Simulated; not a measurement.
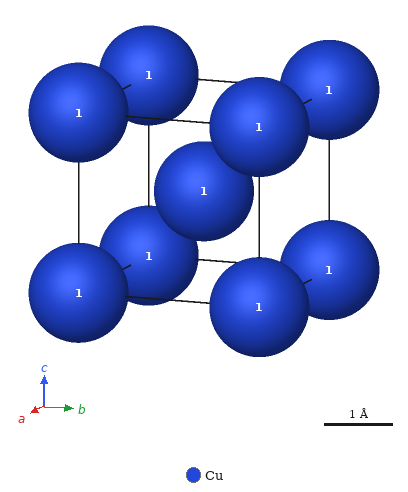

*The structure as given in the input (spheres-only view of the cell 2 times as large as that of the calculation, set on its symmetry axes, seen slightly off an axis; atoms are numbered from 1 in the order of the input). An atom can appear more than once, as a periodic image.*

## Cu: single-point calculation

The run: single-point calculation of Cu (I4/mmm, 1 atom in the cell). Method and program: DFT, PBE, plane waves, PAW, no spin polarisation.

The structure derives from a Materials Project entry. Figures and captions count atoms from 1; the log counts them from 0 in places.

Input file:
```yaml
crystal:
  lattice:
    - [-1.4457994693, 1.4457994693, 1.3729019738]
    - [1.4457994693, -1.4457994693, 1.3729019738]
    - [1.4457994693, 1.4457994693, -1.3729019738]
  atoms:
    - { symbol: Cu, position: [0.0, 0.0, 0.0] }
kpoints:
  mp_grid: { grid: [14, 14, 14] }
hamiltonian:
  xc: pbe
scf:
  occupations: { method: gaussian, width: 0.1 }
output:
  forces: true
  eigenvalues: true
  stress: true
```

Run on 2 threads of Intel Xeon (Granite Rapids), 16 GiB of memory available, shared host.

Run as:
```bash
dft run input.yaml --threads 2 --pin off --max-ram 5120MiB --backend cpu --events-out ev --progress --plain --runs-dir out
```

The program's output:
```
Engine: dft, x86_64-unknown-linux-gnu
Pseudopotentials: kind: paw
Pseudopotential: Cu, paw, valence charge 19, recommended cutoff 420 eV (normal), Cu.paw
Functional definition: PBE
  parameter kappa = 0.804
  parameter beta = 0.06672455060314922
  exchange = pbe_x(kappa = kappa, mu = beta*pi^2/3)
  correlation = pbe_c(beta = beta)
Crystal: 1 atoms, lattice volume = 11.479 Å³
Basis set: ecut = 420 eV, 225 PW (Γ), exchange–correlation on 36×36×36 points (8 copies of the dense FFT grid, shifted against one another)
Bands: 14, of which v1, the nominal top of the filled ones, is band 10 counted from 1 (9 counted from 0)
Symmetry: 16 space group operations
Space group: I4/mmm (ITA 139), of the structure as read, at distance tolerance 2.3e-5 Å
k-points: 244 of 2744
Non-local potential: Cu, projectors of the file, l = 0: 3, l = 1: 2, l = 2: 3, l = 3: 1
PAW form: soft (Blöchl's): semilocal exchange-correlation on the pseudo side does not see the compensation charge
PAW one-centre angular grid: Cu, 590 points (default); XC on 64 Gauss nodes
Initial density: superposition of atomic densities (neutral atoms: chi_scale 0, normalization atom), corrected by the library's trained network
Initial wavefunctions: pseudopotential atomic-orbital guess
Functional: x = pbe(κ = 0.804, μ = 0.2195149727645171), c = pbe(β = 0.06672455060314922)
SCF iter   1: F=—  HF=-6625.121608 eV  |F-HF|=—  |Δ(HF+E_count)|=         —  Δρ=1.37e-3  dr2=7.84e-5  ethr=1.77e-3  ⟨swp⟩=5.4  Hψ=17128  notcnv=0
preconditioner: auto → none  [metal: Δε(μ)=0.011 eV  Ē_g=17.556 eV  σ=0.100 eV  W_gap=0.06  n_scr=0 (ndim 8)  ℏωp=36.3 eV  f_vac=0.000  D(μ)=0.57/eV (n_scr^D=0)]
SCF iter   2: F=—  HF=-6625.121732 eV  |F-HF|=—  |Δ(HF+E_count)|=   1.24e-4  Δρ=4.34e-4  dr2=3.70e-6  ethr=4.13e-7  ⟨swp⟩=2.3  Hψ=7890  notcnv=0
SCF iter   3: F=—  HF=-6625.121744 eV  |F-HF|=—  |Δ(HF+E_count)|=   1.19e-5  Δρ=2.60e-4  dr2=1.69e-6  ethr=1.95e-8  ⟨swp⟩=2.0  Hψ=4732  notcnv=0
SCF iter   4: F=—  HF=-6625.121748 eV  |F-HF|=—  |Δ(HF+E_count)|=   4.03e-6  Δρ=1.10e-4  dr2=2.41e-7  ethr=8.88e-9  ⟨swp⟩=1.6  Hψ=3573  notcnv=0
iter 5 did not close the SCF: its close was put off for the readings that it lacked (scf_convergence_deferred on its scf_iter line)
SCF iter   5: F=-6625.121749 eV  HF=-6625.121749 eV  |F-HF|=4.83e-8  |Δ(HF+E_count)|=   8.91e-7  Δρ=2.74e-5  dr2=1.56e-8  ethr=1.27e-9  ⟨swp⟩=2.0  Hψ=4482  notcnv=0
SCF iter   6: F=-6625.121749 eV  HF=-6625.121749 eV  |F-HF|=1.04e-9  |Δ(HF+E_count)|=   5.30e-8  Δρ=4.15e-6  dr2=3.66e-10  ethr=8.23e-11  ⟨swp⟩=3.1  Hψ=12075  notcnv=0
SCF 1 converged in 6 iterations: F = -6625.121749 eV  dr2 = 3.66e-10
  greatest PAW one-centre occupation: 1.000 electrons in one spin orbital (limit 2), on the Cu atom at site 0 (counted from 0), in its partial waves of l = 0
SCF converged after 6 iterations
Free energy (F): -6625.121749 eV
Harris-Foulkes:  -6625.121749 eV  (|F-HF|=1.04e-9)
Internal energy: -6625.118901 eV  (E = F + TS)
E sigma→0 (E₀):  -6625.120325 eV
Entropy (-TS):   -0.002849 eV (-2.849 meV/atom)
Fermi energy:    17.417136 eV
--- Per-component energies (eV) ---
  E_band       = -349.201310
  E_kinetic    = 300.321948
  E_local      = -3997.548158  (includes V_loc(G=0)·N_el)
  E_nonlocal   = 389.482237
  E_hartree    = 1762.765339
  E_xc         = -89.843814
  E_vxc        = -115.964045  (∫ρ·V_xc dr)
  E_paw        = -1662.452030  (= ΣΔE_a)
  E_vpaw       = -451.024852  (= ΣTr[D̂ρ^β])
  E_aug_tail   = 0.000282  (compensation charges beyond the density's cutoff)
  E_ewald      = -3327.844704
  E_smearing   = -0.002849  (= −TS)
  E_closure    = -0.000000  (closes the sum)
  Σ components = -6625.121749   (vs F -6625.121749, Δ=0.00e0)
--- Forces (eV/Å), atoms counted from 1 ---
  atom   1  Cu     0.00000000     0.00000000     0.00000000
  max |Σ_I F_I| component: 3.94e-31 eV/Å
--- Stress (GPa, compression-positive) ---
        7.098479       0.000000       0.000000
        0.000000       7.098479       0.000000
        0.000000       0.000000       6.644893
  P = ⅓ Tr σ = 6.9473 GPa (69.473 kbar)
--- Band table (eV; the first three rows and the last of 244) ---
  k-point 0: bands = ["-95.2701", "-52.5771", "-52.5693", "-52.5693", "7.7641", "14.0760", "14.2896", "14.2896", "15.1488", "15.3807", "42.1870", "42.1870", "43.5836", "45.9750"]
  k-point 1: bands = ["-95.2692", "-52.5791", "-52.5755", "-52.5691", "7.9580", "14.0795", "14.2564", "14.3654", "15.1110", "15.3764", "39.8248", "42.0835", "43.1116", "44.4635"]
  k-point 2: bands = ["-95.2669", "-52.5929", "-52.5847", "-52.5686", "8.5282", "14.0782", "14.1640", "14.5823", "15.0279", "15.3653", "36.0593", "41.0087", "42.2236", "42.6687"]
  k-point 243: bands = ["-95.2393", "-52.6671", "-52.6671", "-52.6621", "12.5692", "12.6189", "15.8527", "15.8527", "15.9110", "25.0152", "25.0152", "27.0273", "30.6968", "31.3422"]
```

Key numbers:

```csv
quantity,value
outcome,converged
space group (tolerance 0.01 Å),I4/mmm (139)
electrons treated,19
free energy,−6625.1217 eV
Fermi energy,17.417 eV
gap on the k-point mesh,none (metallic)
pressure,6.95 GPa
largest force (length of the vector),under 0.001 eV/Å
wall time,0.68 s (CPU time 1.2 s)
peak memory,0.39 GiB
```

Notes:

Settings chosen away from the usual ones: kpoints.mp_grid.grid set to [14, 14, 14] (from [18, 18, 18]); hamiltonian.xc set to pbe (from r2scan); basis.ecutwfc removed. These settings are looser than, or depart from, a standard set-up, so the numbers are not reference values for this system.
